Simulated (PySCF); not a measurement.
**MP2/STO-3G run of CH4S (methanethiol)**

What is the vertical ionisation energy of CH4S (methanethiol) at MP2/STO-3G? 

The results are computed with PySCF 2.14.0.

5 further runs of the same task are left out: 5 set aside as unsound or not needed.

**The experiment to reproduce.**

NIST CCCBDB quotes, for the gas: vertical ionisation energy 9.44 eV.

The runs below are set against these values where they give the same quantity.

## (1) The structure to begin with

The species is CH4S (6 atoms), meant as a singlet with charge 0. As SMILES, `CS`. Geometry: relaxed at PBE0-D4/def2-TZVP.

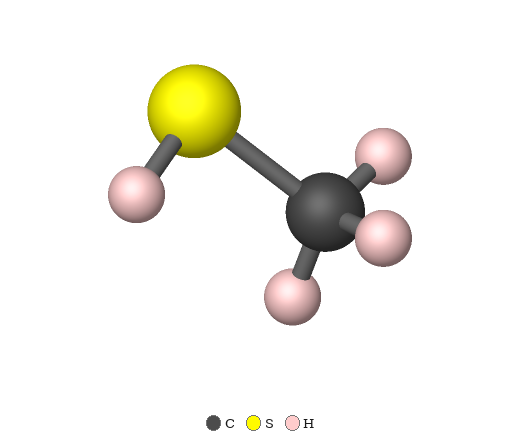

Viewed from a chosen angle; carbon dark grey, sulfur yellow, hydrogen pink.

## (2) A single-point energy at MP2/STO-3G

input.py reads:

```python
from pyscf import gto, mp

system = gto.M(
    atom='''
C     -0.273500    -0.533867    -0.708855
S      1.067695     0.079274     2.369187
H     -2.236718     0.076269    -0.812601
H     -0.206812    -2.576358    -0.967389
H      0.829665     0.352472    -2.203742
H      0.819650     2.602247     2.323399
''',
    basis='sto-3g',
    unit='bohr',
    verbose=3,
    spin=0,
    max_memory=1860,
    charge=0,
)

mf = system.RHF()
mf.conv_tol = 1e-10
mf.kernel()
if not mf.converged:
    mf = mf.newton().run(mf.mo_coeff, mf.mo_occ)

pt = mp.MP2(mf, frozen=6).run()
e_tot = pt.e_tot
print('Final energy', e_tot)
```

The run is started by

```sh
$ OMP_NUM_THREADS=1 python input.py
```

The log of the run:

```text
converged SCF energy = -432.89547882849
E(RMP2) = -432.974801837395  E_corr = -0.0793230089051429
E(SCS-RMP2) = -432.98568298496  E_corr = -0.090204156470376
Final energy -432.97480183739475
```

Run time: 0.58 s. Hardware: 1 thread of Arm Neoverse V2, shared host; peak memory 0.12 GiB.

## (3) The doublet cation at the same level

geometry.xyz reads:

```xyz
6
CH4S
C     -0.144730    -0.282510    -0.375110
S      0.565000     0.041950     1.253720
H     -1.183620     0.040360    -0.430010
H     -0.109440    -1.363350    -0.511920
H      0.439040     0.186520    -1.166170
H      0.433740     1.377050     1.229490
```

calc.py reads:

```python
from pyscf import gto, mp

mol = gto.Mole()
mol.atom = 'geometry.xyz'
mol.charge = 1
mol.verbose = 3
mol.spin = 1
mol.basis = 'sto-3g'
mol.max_memory = 1860
mol.build()

calc0 = mol.UHF()
calc0.conv_tol = 1e-10
calc0.kernel()
if not calc0.converged:
    calc0 = calc0.newton().run(calc0.mo_coeff, calc0.mo_occ)

pt = mp.MP2(calc0, frozen=6).run()
etot = pt.e_tot
print('Final energy', etot)
```

The run is started by

```sh
$ OMP_NUM_THREADS=1 python calc.py
```

The log of the run:

```text
converged SCF energy = -432.674206393866  <S^2> = 0.75846401  2S+1 = 2.0084462
E(UMP2) = -432.751417250184  E_corr = -0.0772108563177767
E(SCS-UMP2) = -432.761555298611  E_corr = -0.087348904744909
Final energy -432.7514172501835
```

It took 0.6 s on 1 thread of Arm Neoverse V2, shared host; peak memory 0.12 GiB.

## (4) Outcome

Level: MP2/STO-3G, 6 core orbitals frozen.

| quantity | value |
| --- | --- |
| singlet CH4S: total energy | -432.97480 Eh |
| singlet CH4S: dipole moment (Hartree–Fock density) | 0.98 D |
| singlet CH4S: HOMO energy (Hartree–Fock orbitals) | -7.05 eV |
| singlet CH4S: LUMO energy (Hartree–Fock orbitals) | 12.59 eV |
| singlet CH4S: HOMO–LUMO gap (Hartree–Fock orbitals) | 19.64 eV |
| singlet CH4S: correlation energy (6 core orbitals frozen) | -79.3 mEh |
| doublet cation: total energy | -432.75142 Eh |
| doublet cation: HOMO energy (Hartree–Fock orbitals) (highest over α and β) | -19.20 eV |
| doublet cation: LUMO energy (Hartree–Fock orbitals) (lowest over α and β) | -4.97 eV |
| doublet cation: correlation energy (6 core orbitals frozen) | -77.2 mEh |
| doublet cation: ⟨S²⟩ of the reference determinant | 0.758 |
| vertical ionisation energy (to the doublet cation) | 6.079 eV |

What this shows: The vertical ionisation energy comes to 6.08 eV (586 kJ/mol). The measured vertical value is 9.44 eV (NIST CCCBDB): this level is 3.36 eV (36 %) too low. In a minimal basis such a difference can be off by several eV, whatever the method. Mulliken charges (singlet CH4S) of the mean-field density run from -0.27 on C1 to +0.11 on S2. Mulliken charges (doublet cation) of the mean-field density run from -0.26 on C1 to +0.67 on S2; they depend strongly on the basis.
